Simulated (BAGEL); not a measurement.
# A workflow on SiH2Cl2 (dichlorosilane (DCS))

Aim: a single-point energy (HF/6-31G), then a single-point energy (CASPT2(2,2)/6-31G) of SiH2Cl2 (dichlorosilane (DCS)). 

The calculation is run with BAGEL 1.2.2.

4 further runs of the same task are left out: 1 that didn't finish, 3 set aside as unsound or not needed.

**What was measured.**

NIST CCCBDB quotes, for the gas: dipole moment 1.13 D.

The results are compared with them further down.

**1. The structure to begin with**

SiH2Cl2: 5 atoms, total charge 0, spin state singlet. As SMILES, `Cl[SiH2]Cl`. The shape is that of a PBE0-D4/def2-TZVP optimisation.

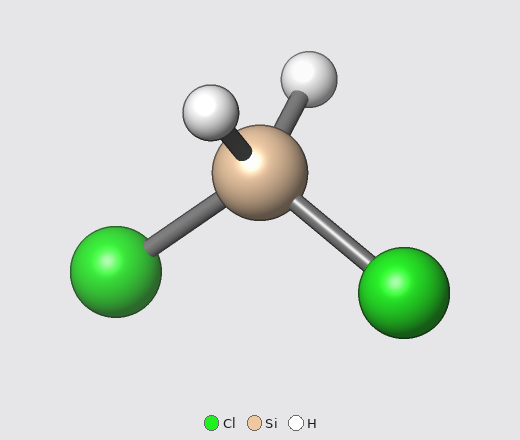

The structure, seen from a chosen angle (chlorine green, silicon light orange, hydrogen white).

**2. A single-point energy at HF/6-31G (density fitting with svp-jkfit) (run 1)**

Input file hf.json:

```json
{ "bagel" : [

{
  "title" : "molecule",
  "basis" : "6-31g",
  "df_basis" : "svp-jkfit",
  "angstrom" : false,
  "geometry" : [
    { "atom" : "Cl", "xyz" : [ -1.95794524, -0.74341826,  3.04113625 ] },
    { "atom" : "Si", "xyz" : [  0.25851453, -0.13549336, -0.05461309 ] },
    { "atom" : "Cl", "xyz" : [ -1.51026912,  2.26162423, -2.50199739 ] },
    { "atom" : "H", "xyz" : [  0.66518360, -2.57418493, -1.34397322 ] },
    { "atom" : "H", "xyz" : [  2.63900253,  1.05182156,  0.78121278 ] }
  ]
},
{ "title" : "hf" },
{ "title" : "print", "file" : "orbitals.molden", "orbitals" : true }

]}
```

Command:

```sh
BAGEL_NUM_THREADS=1 BAGEL hf.json > hf.out
```

Output:

```text
* using 1 threads per process

  ===============================================================
  ===============================================================

  *** Geometry ***

  { "atom" : "Cl", "xyz" : [     -1.957945,     -0.743418,      3.041136 ] },
  { "atom" : "Si", "xyz" : [      0.258515,     -0.135493,     -0.054613 ] },
  { "atom" : "Cl", "xyz" : [     -1.510269,      2.261624,     -2.501997 ] },
  { "atom" : "H", "xyz" : [      0.665184,     -2.574185,     -1.343973 ] },
  { "atom" : "H", "xyz" : [      2.639003,      1.051822,      0.781213 ] },

  Number of auxiliary basis functions:      420

  Since a DF basis is specified, we compute 2- and 3-index integrals:
    o Being stored without compression. Storage requirement is 0.006 GB

  Number of basis functions:       43
  Number of electrons      :       50

    * METHOD: MOLECULE                             0.14

  *** RHF ***

  === Nuclear Repulsion ===
   191.9634210610

      * DIIS with orbital gradients will be used.

  === RHF iteration (6-31g) ===
      0      -1208.95893640          0.01075245           0.03
      1      -1209.01651138          0.00371993           0.03
      2      -1209.02199822          0.00060771           0.03
      3      -1209.02222303          0.00008753           0.03
      4      -1209.02222984          0.00002517           0.03
      5      -1209.02223053          0.00000495           0.03
      6      -1209.02223055          0.00000073           0.03
      7      -1209.02223055          0.00000011           0.03
      8      -1209.02223055          0.00000003           0.03
      9      -1209.02223055          0.00000001           0.03
    * SCF iteration converged.

    * Permanent dipole moment:
           (   -0.993115,     0.445812,     0.161603) a.u.

    * METHOD: HF                                   0.35

    * METHOD: PRINT                                0.01

  ===============================================================
```

Wall time 0.62 s (1 thread of Arm Neoverse V1, shared host).

**3. A single-point energy at CASPT2(2,2)/6-31G (density fitting with svp-jkfit) (run 2)**

Input file calc.json:

```json
{ "bagel": [

{
  "title": "molecule",
  "basis": "6-31g",
  "df_basis": "svp-jkfit",
  "geometry": [
    { "atom": "Cl", "xyz": [ -1.95794524, -0.74341826,  3.04113625 ] },
    { "atom": "Si", "xyz": [  0.25851453, -0.13549336, -0.05461309 ] },
    { "atom": "Cl", "xyz": [ -1.51026912,  2.26162423, -2.50199739 ] },
    { "atom": "H", "xyz": [  0.66518360, -2.57418493, -1.34397322 ] },
    { "atom": "H", "xyz": [  2.63900253,  1.05182156,  0.78121278 ] }
  ]
},
{
  "title": "hf"
},
{
  "title": "casscf",
  "nstate": 1,
  "nact": 2,
  "nclosed": 24,
  "active": [16, 26],
  "maxiter": 200,
  "natocc": "true"
},
{
  "title": "print",
  "file": "orbitals.molden",
  "orbitals": "true"
},
{
  "title": "smith",
  "method": "caspt2",
  "ms": "true",
  "xms": "true",
  "sssr": "true",
  "shift": 0.1,
  "ncore": 15
}

]}
```

Command:

```sh
BAGEL_NUM_THREADS=1 BAGEL calc.json > calc.out
```

Output:

```text
* using 1 threads per process

  ===============================================================
  ===============================================================

  *** Geometry ***

  { "atom" : "Cl", "xyz" : [     -1.957945,     -0.743418,      3.041136 ] },
  { "atom" : "Si", "xyz" : [      0.258515,     -0.135493,     -0.054613 ] },
  { "atom" : "Cl", "xyz" : [     -1.510269,      2.261624,     -2.501997 ] },
  { "atom" : "H", "xyz" : [      0.665184,     -2.574185,     -1.343973 ] },
  { "atom" : "H", "xyz" : [      2.639003,      1.051822,      0.781213 ] },

  Number of auxiliary basis functions:      420

  Since a DF basis is specified, we compute 2- and 3-index integrals:
    o Being stored without compression. Storage requirement is 0.006 GB

  Number of basis functions:       43
  Number of electrons      :       50

    * METHOD: MOLECULE                             0.14

  *** RHF ***

  === Nuclear Repulsion ===
   191.9634210610

      * DIIS with orbital gradients will be used.

  === RHF iteration (6-31g) ===
      0      -1208.95893640          0.01075245           0.03
      1      -1209.01651138          0.00371993           0.03
      2      -1209.02199822          0.00060771           0.03
      3      -1209.02222303          0.00008753           0.03
      4      -1209.02222984          0.00002517           0.03
      5      -1209.02223053          0.00000495           0.03
      6      -1209.02223055          0.00000073           0.03
      7      -1209.02223055          0.00000011           0.03
      8      -1209.02223055          0.00000003           0.03
      9      -1209.02223055          0.00000001           0.03
    * SCF iteration converged.

    * Permanent dipole moment:
           (   -0.993115,     0.445812,     0.161603) a.u.

    * METHOD: HF                                   0.36

  ---------------------------
      CASSCF calculation
  ---------------------------

    ==== Active orbitals : =====
         Orbital 16
         Orbital 26
    ============================

    * nstate   :      1
    * nclosed  :     24
    * nact     :      2
    * nvirt    :     17
  === CASSCF iteration (6-31g) ===

    * Using the second-order algorithm

      0  0     -1209.02227936     2.69e-05      0.01

      1  0     -1209.02272744     1.31e-04      0.11

      2  0     -1209.02341195     1.69e-04      0.12

      3  0     -1209.02368591     6.28e-05      0.19

      4  0     -1209.02370111     1.82e-05      0.15

      5  0     -1209.02370204     5.44e-06      0.15

      6  0     -1209.02370209     1.39e-06      0.15

      7  0     -1209.02370210     3.29e-07      0.15

      8  0     -1209.02370210     7.61e-08      0.15

      9  0     -1209.02370210     1.75e-08      0.16

     10  0     -1209.02370210     3.98e-09      0.14

    * Second-order optimization converged. *

     guess   0:   closed 1.                   open ..

  === FCI iteration ===

      0  0     -1209.02220737     2.31e-02      0.00
      1  0     -1209.02370210     2.10e-08      0.00
      2  0 *   -1209.02370210     1.15e-16      0.00

     * ci vector, state   0, <S^2> = 0.0000
       2.     0.9994785461

    * METHOD: CASSCF                               1.54

    * METHOD: PRINT                                0.01

  === SMITH program ===

    * freezing 15 orbitals

    * Approximate memory requirement for SMITH calulation per MPI process:
      o Storage requirement for T-amplitude, lambda, and residual is 0.00 GB
      o Storage requirement for MO integrals is 0.00 GB
    * Calculating and saving rdm4f

    * Zeroth order energy : state  0       -1.1900544728

    * CASPT2 iteration is performed using redundant basis

      ---- iteration ----

        0    -0.12288880     0.00785556      0.01
        1    -0.12396125     0.00145605      0.01
        2    -0.12400326     0.00021352      0.01
        3    -0.12400455     0.00004886      0.01
        4    -0.12400461     0.00000896      0.01
        5    -0.12400461     0.00000269      0.01
        6    -0.12400461     0.00000047      0.01

      -------------------

    * CASPT2 energy : state  0    -1209.1532665108
        w/o shift correction      -1209.1477067105
        reference weight              0.9473303251

    * METHOD: SMITH                                0.10

  ===============================================================
```

Run time: 2.3 s. Hardware: 1 thread of Arm Neoverse V1, shared host.

**4. Outcome**

| quantity | value |
| --- | --- |
| run 1, HF/6-31G: total energy | -1209.02223 Eh |
| run 1, HF/6-31G: dipole moment | 2.80 D |
| run 1, HF/6-31G: HOMO energy | -12.58 eV |
| run 1, HF/6-31G: LUMO energy | 2.80 eV |
| run 1, HF/6-31G: HOMO–LUMO gap | 15.38 eV |
| run 2, CASPT2(2,2)/6-31G: total energy | -1209.15327 Eh |

What this shows: At HF/6-31G: Experiment gives 1.13 D for the dipole moment (NIST CCCBDB), so the computed value is 1.67 D (148 %) too high.
